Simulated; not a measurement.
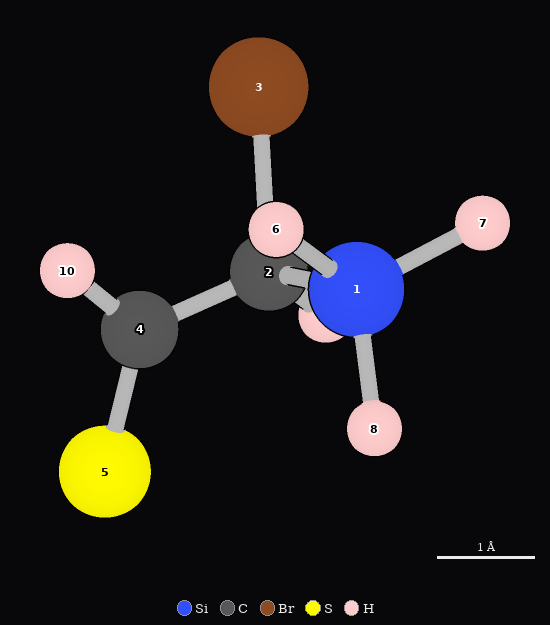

*The structure as given in the input (ball-and-stick view, seen at a tilt; atoms are numbered from 1 in the order of the input).*

Bond lengths as drawn: Br–C 1.96 Å, C–C 1.47 Å, C–H 1.09 Å, C–S 1.61 Å, C–Si 1.91 Å and H–Si 1.48 Å.

**Molecular dynamics, with input and output: C2H5BrSSi (part 1 of 3)**

- system: C2H5BrSSi
- method: UKS BLYP-d4/def2-SVP

The geometry comes from this level: PBE0-D4/def2-TZVP. Figures and captions count atoms from 1; the log counts them from 0 in places.

Input
```yaml
crystal:
  periodic: [false, false, false]
  atoms:
    - {symbol: Si, position_ang: [-0.933389, -0.941027, 0.287031]}
    - {symbol: C, position_ang: [0.635865, 0.143141, 0.326825]}
    - {symbol: Br, position_ang: [0.555499, 1.172374, 1.989488]}
    - {symbol: C, position_ang: [0.678693, 1.032654, -0.845078]}
    - {symbol: S, position_ang: [1.528775, 0.725512, -2.178174]}
    - {symbol: H, position_ang: [-2.110900, -0.043992, 0.213254]}
    - {symbol: H, position_ang: [-0.961115, -1.753973, 1.525317]}
    - {symbol: H, position_ang: [-0.866663, -1.808947, -0.915130]}
    - {symbol: H, position_ang: [1.521040, -0.490140, 0.379938]}
    - {symbol: H, position_ang: [0.035297, 1.913199, -0.780370]}
basis:
  gaussian: {orbitals: def2-SVP}
magnetization: {spin_polarized: true, initial_magnetization: 0}
hamiltonian: {xc: {name: BLYP}, dispersion: d4}
md: {timestep: 1 fs, n_steps: 50, ensemble: nvt_nose_hoover, temperature: 300, initial_velocities: maxwell_boltzmann, seed: 697}
```

Command:
```bash
dft run in.yaml --threads 4 --pin off --events-out ev --progress --plain --max-ram 10444MiB
```

What the program printed
```
Functional definition: BLYP
  name "BLYP"
  cite "Becke, Phys. Rev. A 38, 3098 (1988) doi:10.1103/PhysRevA.38.3098"
  cite "Lee, Yang & Parr, Phys. Rev. B 37, 785 (1988) doi:10.1103/PhysRevB.37.785"
  parameter beta = 0.0042
  parameter a = 0.04918
  parameter b = 0.132
  parameter c = 0.2533
  parameter d = 0.349
  exchange = b88_x(beta = beta)
  correlation = lyp_c(a = a, b = b, c = c, d = d)
1352 factors; their error is unknown
mean field evaluation 1: about -90887.1529 eV, gradient 4.5e1 eV
mean field evaluation 2: about -90849.4388 eV, gradient 8.8e1 eV
mean field evaluation 4: about -90896.9775 eV, gradient 7.4e0 eV
mean field evaluation 8: about -90897.3339 eV, gradient 1.7e-1 eV
mean field evaluation 16: about -90897.2106 eV, gradient 2.4e-4 eV
mean field -90897.21055849 eV, -3340.4108756824 hartree, gradient 1.4e-5 eV, S^2 0.000000; 0 other end points of the search recorded, 0 dependent functions left out
the calculation of the forces begins
reference -90897.21091352 eV, -3340.4108887294 hartree; 41, 41 occupied and 80, 80 virtual orbitals, 1352 factors
md step     0: t =     0.00 fs  T =   300.0 K  F+E_penalty+E_count = -90897.88119396 eV  E_kin = 0.310224 eV  conserved = -90897.57096997 eV  (33 SCF iters)
these checks for a lower state are left out or cut short: starts, cluster_reference, orbital_swaps, neighbouring_geometries, increment
1352 factors; their error is unknown
mean field -90897.21371521 eV, -3340.4109916897 hartree, gradient 1.1e-5 eV, S^2 0.000000; 0 other end points of the search recorded, 0 dependent functions left out
the calculation of the forces begins
reference -90897.21407069 eV, -3340.4110047532 hartree; 41, 41 occupied and 80, 80 virtual orbitals, 1352 factors
md step     1: t =     1.00 fs  T =   301.6 K  F+E_penalty+E_count = -90897.88345336 eV  E_kin = 0.311848 eV  conserved = -90897.57160516 eV  (35 SCF iters, 3 dispersion substeps)
[... from here on the SCF iterations and repeated set-up lines of each step are left out, up to the last step ...]
md step     2: t =     2.00 fs  T =   284.0 K  F+E_penalty+E_count = -90897.86500346 eV  E_kin = 0.293720 eV  conserved = -90897.57128311 eV  (35 SCF iters, 3 dispersion substeps)
md step     3: t =     3.00 fs  T =   251.6 K  F+E_penalty+E_count = -90897.83054494 eV  E_kin = 0.260152 eV  conserved = -90897.57039655 eV  (35 SCF iters, 3 dispersion substeps)
md step     4: t =     4.00 fs  T =   216.6 K  F+E_penalty+E_count = -90897.79364630 eV  E_kin = 0.223973 eV  conserved = -90897.56968760 eV  (35 SCF iters, 3 dispersion substeps)
md step     5: t =     5.00 fs  T =   189.3 K  F+E_penalty+E_count = -90897.76531775 eV  E_kin = 0.195703 eV  conserved = -90897.56964953 eV  (35 SCF iters, 3 dispersion substeps)
md step     6: t =     6.00 fs  T =   170.5 K  F+E_penalty+E_count = -90897.74637633 eV  E_kin = 0.176263 eV  conserved = -90897.57018004 eV  (35 SCF iters, 3 dispersion substeps)
md step     7: t =     7.00 fs  T =   153.5 K  F+E_penalty+E_count = -90897.72921970 eV  E_kin = 0.158739 eV  conserved = -90897.57059095 eV  (35 SCF iters, 3 dispersion substeps)
md step     8: t =     8.00 fs  T =   133.6 K  F+E_penalty+E_count = -90897.70825110 eV  E_kin = 0.138132 eV  conserved = -90897.57028234 eV  (35 SCF iters, 3 dispersion substeps)
md step     9: t =     9.00 fs  T =   114.8 K  F+E_penalty+E_count = -90897.68815910 eV  E_kin = 0.118693 eV  conserved = -90897.56968847 eV  (35 SCF iters, 3 dispersion substeps)
md step    10: t =    10.00 fs  T =   104.5 K  F+E_penalty+E_count = -90897.67747410 eV  E_kin = 0.108057 eV  conserved = -90897.56970645 eV  (36 SCF iters, 3 dispersion substeps)
md step    11: t =    11.00 fs  T =   102.9 K  F+E_penalty+E_count = -90897.67618439 eV  E_kin = 0.106375 eV  conserved = -90897.57017661 eV  (36 SCF iters, 3 dispersion substeps)
md step    12: t =    12.00 fs  T =   104.2 K  F+E_penalty+E_count = -90897.67758089 eV  E_kin = 0.107725 eV  conserved = -90897.57031447 eV  (36 SCF iters, 3 dispersion substeps)
md step    13: t =    13.00 fs  T =   106.3 K  F+E_penalty+E_count = -90897.67932290 eV  E_kin = 0.109945 eV  conserved = -90897.56994408 eV  (36 SCF iters, 3 dispersion substeps)
md step    14: t =    14.00 fs  T =   113.9 K  F+E_penalty+E_count = -90897.68656738 eV  E_kin = 0.117743 eV  conserved = -90897.56951703 eV  (35 SCF iters, 3 dispersion substeps)
md step    15: t =    15.00 fs  T =   132.3 K  F+E_penalty+E_count = -90897.70550029 eV  E_kin = 0.136811 eV  conserved = -90897.56954082 eV  (35 SCF iters, 3 dispersion substeps)
md step    16: t =    16.00 fs  T =   161.0 K  F+E_penalty+E_count = -90897.73555385 eV  E_kin = 0.166458 eV  conserved = -90897.57015266 eV  (35 SCF iters, 3 dispersion substeps)
md step    17: t =    17.00 fs  T =   191.1 K  F+E_penalty+E_count = -90897.76728517 eV  E_kin = 0.197644 eV  conserved = -90897.57096223 eV  (35 SCF iters, 3 dispersion substeps)
md step    18: t =    18.00 fs  T =   211.8 K  F+E_penalty+E_count = -90897.78861202 eV  E_kin = 0.219044 eV  conserved = -90897.57120603 eV  (50 SCF iters, 3 dispersion substeps)
md step    19: t =    19.00 fs  T =   220.2 K  F+E_penalty+E_count = -90897.79627085 eV  E_kin = 0.227750 eV  conserved = -90897.57051396 eV  (35 SCF iters, 3 dispersion substeps)
md step    20: t =    20.00 fs  T =   225.5 K  F+E_penalty+E_count = -90897.80052337 eV  E_kin = 0.233195 eV  conserved = -90897.56970011 eV  (35 SCF iters, 3 dispersion substeps)
md step    21: t =    21.00 fs  T =   238.0 K  F+E_penalty+E_count = -90897.81312377 eV  E_kin = 0.246108 eV  conserved = -90897.56979342 eV  (35 SCF iters, 3 dispersion substeps)
md step    22: t =    22.00 fs  T =   256.8 K  F+E_penalty+E_count = -90897.83282883 eV  E_kin = 0.265538 eV  conserved = -90897.57051367 eV  (35 SCF iters, 3 dispersion substeps)
md step    23: t =    23.00 fs  T =   272.2 K  F+E_penalty+E_count = -90897.84881735 eV  E_kin = 0.281525 eV  conserved = -90897.57100058 eV  (34 SCF iters, 3 dispersion substeps)
md step    24: t =    24.00 fs  T =   277.1 K  F+E_penalty+E_count = -90897.85328964 eV  E_kin = 0.286576 eV  conserved = -90897.57093117 eV  (34 SCF iters, 3 dispersion substeps)
md step    25: t =    25.00 fs  T =   272.0 K  F+E_penalty+E_count = -90897.84699632 eV  E_kin = 0.281229 eV  conserved = -90897.57050034 eV  (35 SCF iters, 3 dispersion substeps)
md step    26: t =    26.00 fs  T =   262.6 K  F+E_penalty+E_count = -90897.83643402 eV  E_kin = 0.271560 eV  conserved = -90897.57011594 eV  (35 SCF iters, 3 dispersion substeps)
md step    27: t =    27.00 fs  T =   254.3 K  F+E_penalty+E_count = -90897.82738966 eV  E_kin = 0.263015 eV  conserved = -90897.57011558 eV  (35 SCF iters, 3 dispersion substeps)
md step    28: t =    28.00 fs  T =   247.2 K  F+E_penalty+E_count = -90897.81985833 eV  E_kin = 0.255656 eV  conserved = -90897.57043682 eV  (35 SCF iters, 3 dispersion substeps)
md step    29: t =    29.00 fs  T =   237.3 K  F+E_penalty+E_count = -90897.80927337 eV  E_kin = 0.245427 eV  conserved = -90897.57056766 eV  (35 SCF iters, 3 dispersion substeps)
md step    30: t =    30.00 fs  T =   223.4 K  F+E_penalty+E_count = -90897.79401453 eV  E_kin = 0.230997 eV  conserved = -90897.57021347 eV  (35 SCF iters, 3 dispersion substeps)
md step    31: t =    31.00 fs  T =   209.7 K  F+E_penalty+E_count = -90897.77914590 eV  E_kin = 0.216855 eV  conserved = -90897.56994495 eV  (35 SCF iters, 3 dispersion substeps)
md step    32: t =    32.00 fs  T =   199.5 K  F+E_penalty+E_count = -90897.76842277 eV  E_kin = 0.206271 eV  conserved = -90897.57025315 eV  (35 SCF iters, 3 dispersion substeps)
md step    33: t =    33.00 fs  T =   189.0 K  F+E_penalty+E_count = -90897.75757793 eV  E_kin = 0.195479 eV  conserved = -90897.57063967 eV  (36 SCF iters, 3 dispersion substeps)
md step    34: t =    34.00 fs  T =   173.4 K  F+E_penalty+E_count = -90897.74087417 eV  E_kin = 0.179287 eV  conserved = -90897.57055334 eV  (36 SCF iters, 3 dispersion substeps)
md step    35: t =    35.00 fs  T =   153.4 K  F+E_penalty+E_count = -90897.71933656 eV  E_kin = 0.158679 eV  conserved = -90897.57002236 eV  (36 SCF iters, 3 dispersion substeps)
md step    36: t =    36.00 fs  T =   136.5 K  F+E_penalty+E_count = -90897.70082206 eV  E_kin = 0.141111 eV  conserved = -90897.56944503 eV  (35 SCF iters, 3 dispersion substeps)
md step    37: t =    37.00 fs  T =   130.2 K  F+E_penalty+E_count = -90897.69391016 eV  E_kin = 0.134674 eV  conserved = -90897.56932613 eV  (36 SCF iters, 3 dispersion substeps)
md step    38: t =    38.00 fs  T =   136.1 K  F+E_penalty+E_count = -90897.70018850 eV  E_kin = 0.140775 eV  conserved = -90897.56987591 eV  (36 SCF iters, 3 dispersion substeps)
md step    39: t =    39.00 fs  T =   146.6 K  F+E_penalty+E_count = -90897.71133314 eV  E_kin = 0.151547 eV  conserved = -90897.57066105 eV  (36 SCF iters, 3 dispersion substeps)
md step    40: t =    40.00 fs  T =   151.2 K  F+E_penalty+E_count = -90897.71588809 eV  E_kin = 0.156358 eV  conserved = -90897.57085642 eV  (36 SCF iters, 3 dispersion substeps)
md step    41: t =    41.00 fs  T =   147.7 K  F+E_penalty+E_count = -90897.71118280 eV  E_kin = 0.152709 eV  conserved = -90897.57027026 eV  (34 SCF iters, 3 dispersion substeps)
md step    42: t =    42.00 fs  T =   143.2 K  F+E_penalty+E_count = -90897.70560485 eV  E_kin = 0.148114 eV  conserved = -90897.56976266 eV  (36 SCF iters, 3 dispersion substeps)
md step    43: t =    43.00 fs  T =   144.6 K  F+E_penalty+E_count = -90897.70663646 eV  E_kin = 0.149545 eV  conserved = -90897.56985018 eV  (36 SCF iters, 3 dispersion substeps)
md step    44: t =    44.00 fs  T =   151.4 K  F+E_penalty+E_count = -90897.71333960 eV  E_kin = 0.156514 eV  conserved = -90897.57010287 eV  (36 SCF iters, 3 dispersion substeps)
md step    45: t =    45.00 fs  T =   159.9 K  F+E_penalty+E_count = -90897.72175734 eV  E_kin = 0.165399 eV  conserved = -90897.57019826 eV  (35 SCF iters, 3 dispersion substeps)
md step    46: t =    46.00 fs  T =   168.7 K  F+E_penalty+E_count = -90897.73011186 eV  E_kin = 0.174424 eV  conserved = -90897.57014115 eV  (35 SCF iters, 3 dispersion substeps)
md step    47: t =    47.00 fs  T =   178.1 K  F+E_penalty+E_count = -90897.73912741 eV  E_kin = 0.184211 eV  conserved = -90897.57003503 eV  (48 SCF iters, 3 dispersion substeps)
md step    48: t =    48.00 fs  T =   189.5 K  F+E_penalty+E_count = -90897.75018710 eV  E_kin = 0.195940 eV  conserved = -90897.57008858 eV  (35 SCF iters, 3 dispersion substeps)
md step    49: t =    49.00 fs  T =   201.6 K  F+E_penalty+E_count = -90897.76221290 eV  E_kin = 0.208455 eV  conserved = -90897.57038657 eV  (35 SCF iters, 3 dispersion substeps)
these checks for a lower state are left out or cut short: starts, cluster_reference, orbital_swaps, neighbouring_geometries, increment
1352 factors; their error is unknown
mean field evaluation 416: about -90897.1349 eV, gradient 7.5e-4 eV
mean field -90897.13494939 eV, -3340.4080970993 hartree, gradient 1.7e-5 eV, S^2 0.000000; 0 other end points of the search recorded, 0 dependent functions left out
the calculation of the forces begins
reference -90897.13530788 eV, -3340.4081102734 hartree; 41, 41 occupied and 80, 80 virtual orbitals, 1352 factors
1352 factors; their error is unknown
mean field -90897.13494939 eV, -3340.4080970993 hartree, gradient 1.7e-5 eV, S^2 0.000000; 2 other end points of the search recorded, 0 dependent functions left out
the calculation of the forces begins
reference -90897.13530788 eV, -3340.4081102734 hartree; 41, 41 occupied and 80, 80 virtual orbitals, 1352 factors
md step    50: t =    50.00 fs  T =   210.5 K  F+E_penalty+E_count = -90897.77079178 eV  E_kin = 0.217670 eV  conserved = -90897.57059703 eV  (48 SCF iters, 3 dispersion substeps)
```

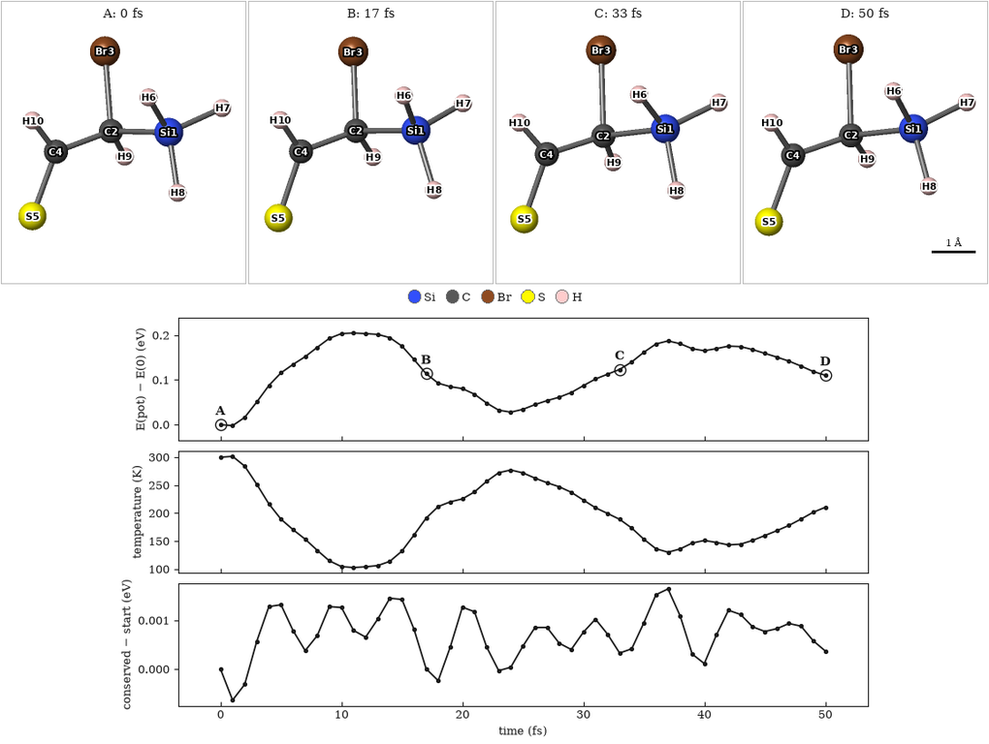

*Frames of the molecular dynamics (ball-and-stick, seen at a tilt) above the curves, on which the letters mark them.*

The trajectory kept here has 51 frames over 50 fs. The temperature starts at 300 K, ranges from 103 to 302 K and averages 185 K over the second half. The potential energy ends 0.110 eV above its first value. The conserved quantity stays within 0.0023 eV. After an unweighted best fit of the last frame on the first, the root-mean-square displacement is 0.14 Å, and S5 has moved furthest (0.25 Å).

```
Total energy: -90897.77115027 eV, -3340.4314770501 hartree
Atom 0 at    -0.965575    -0.956579     0.398999 Å, force    -0.817975    -0.223763    -0.418281 eV/Å
Atom 1 at     0.626772     0.127965     0.203627 Å, force     0.027505     0.338140     0.344155 eV/Å
Atom 2 at     0.531081     1.162919     2.044089 Å, force     0.163463    -0.108393    -0.654704 eV/Å
Atom 3 at     0.712305     1.079927    -0.971956 Å, force    -0.332003    -0.531189     0.124060 eV/Å
Atom 4 at     1.622322     0.753602    -2.328188 Å, force    -0.539717     0.280673     0.897872 eV/Å
Atom 5 at    -2.157189    -0.035507     0.379448 Å, force     0.162375    -0.031168     0.058635 eV/Å
Atom 6 at    -0.974414    -1.746779     1.695668 Å, force     0.246555     0.233021    -0.362504 eV/Å
Atom 7 at    -1.176804    -1.910359    -0.785058 Å, force     0.328705     0.285551     0.363203 eV/Å
Atom 8 at     1.504956    -0.529621     0.326724 Å, force     0.184478     0.141867    -0.171268 eV/Å
Atom 9 at    -0.013974     1.945348    -0.890591 Å, force     0.576614    -0.384738    -0.181168 eV/Å
Dipole moment:    -0.109847    -0.137120     0.046842 e Å
```

Trajectory as extended XYZ (Å, eV, eV/Å), 51 frames, from step=0 to step=50
```
10
Properties=species:S:1:pos:R:3:forces:R:3 step=0 time_fs=0.0 energy=-90897.88119 temperature=300.0
Si   -0.9334   -0.9410    0.2870   -0.1629  -0.1679  -0.0299
C     0.6359    0.1431    0.3268   -0.1432  -0.1367  -0.1024
Br    0.5555    1.1724    1.9895    0.0201   0.4844   0.7943
C     0.6787    1.0327   -0.8451   -0.1795   0.1078   0.3507
S     1.5288    0.7255   -2.1782    0.6715  -0.2301  -1.0661
H    -2.1109   -0.0440    0.2133   -0.2016   0.1306  -0.0169
H    -0.9611   -1.7540    1.5253   -0.0232  -0.1571   0.1994
H    -0.8667   -1.8089   -0.9151   -0.0076  -0.1631  -0.2050
H     1.5210   -0.4901    0.3799    0.4198  -0.3491  -0.0041
H     0.0353    1.9132   -0.7804   -0.3934   0.4812   0.0800
10
Properties=species:S:1:pos:R:3:forces:R:3 step=1 time_fs=1.0 energy=-90897.88345 temperature=301.6
Si   -0.9331   -0.9377    0.2890   -0.1792  -0.4469  -0.0459
C     0.6354    0.1504    0.3322    0.3498  -0.5291  -0.2259
Br    0.5548    1.1704    1.9882    0.0060   0.5735   0.9143
C     0.6821    1.0341   -0.8420   -0.3214   0.2406   0.1484
S     1.5299    0.7255   -2.1801    0.6357  -0.2101  -0.9289
H    -2.1329   -0.0682    0.2171   -0.1434   0.1658  -0.0085
H    -0.9401   -1.7406    1.5443   -0.0343  -0.0916   0.0641
H    -0.8849   -1.8296   -0.9138    0.0313  -0.0060  -0.0106
H     1.5384   -0.4888    0.3797   -0.0761  -0.0595  -0.0147
H     0.0174    1.9063   -0.7954   -0.2685   0.3633   0.1075
10
Properties=species:S:1:pos:R:3:forces:R:3 step=2 time_fs=2.0 energy=-90897.86500 temperature=284.0
Si   -0.9330   -0.9345    0.2909   -0.2365  -0.7022  -0.0416
C     0.6353    0.1573    0.3373    0.7711  -0.8647  -0.3564
Br    0.5540    1.1684    1.9870   -0.0063   0.6597   1.0351
C     0.6852    1.0357   -0.8388   -0.5320   0.4641  -0.0734
S     1.5313    0.7254   -2.1823    0.5833  -0.1816  -0.7697
H    -2.1564   -0.0909    0.2208   -0.0457   0.1719   0.0029
H    -0.9194   -1.7281    1.5640   -0.0503  -0.0190  -0.0875
H    -0.9029   -1.8502   -0.9126    0.0736   0.1499   0.1736
H     1.5551   -0.4880    0.3793   -0.5065   0.1868  -0.0187
H    -0.0031    1.9029   -0.8093   -0.0507   0.1352   0.1356
10
Properties=species:S:1:pos:R:3:forces:R:3 step=3 time_fs=3.0 energy=-90897.83055 temperature=251.6
Si   -0.9329   -0.9315    0.2929   -0.3216  -0.9036  -0.0138
C     0.6357    0.1635    0.3422    1.0194  -1.0758  -0.5003
Br    0.5533    1.1666    1.9860   -0.0158   0.7409   1.1536
C     0.6879    1.0376   -0.8357   -0.7450   0.6797  -0.3048
S     1.5328    0.7252   -2.1848    0.5170  -0.1460  -0.5954
H    -2.1802   -0.1118    0.2245    0.0791   0.1595   0.0157
H    -0.8992   -1.7158    1.5828   -0.0712   0.0447  -0.2295
H    -0.9202   -1.8695   -0.9098    0.1181   0.2815   0.3189
H     1.5669   -0.4854    0.3787   -0.7696   0.3242  -0.0120
H    -0.0240    1.9008   -0.8220    0.1896  -0.1051   0.1677
```

The run behind this (10 atoms in its input) took 78 s of wall time on 4 threads of AMD EPYC 9R14. The host was shared, so the time is rough. The program was a development build.
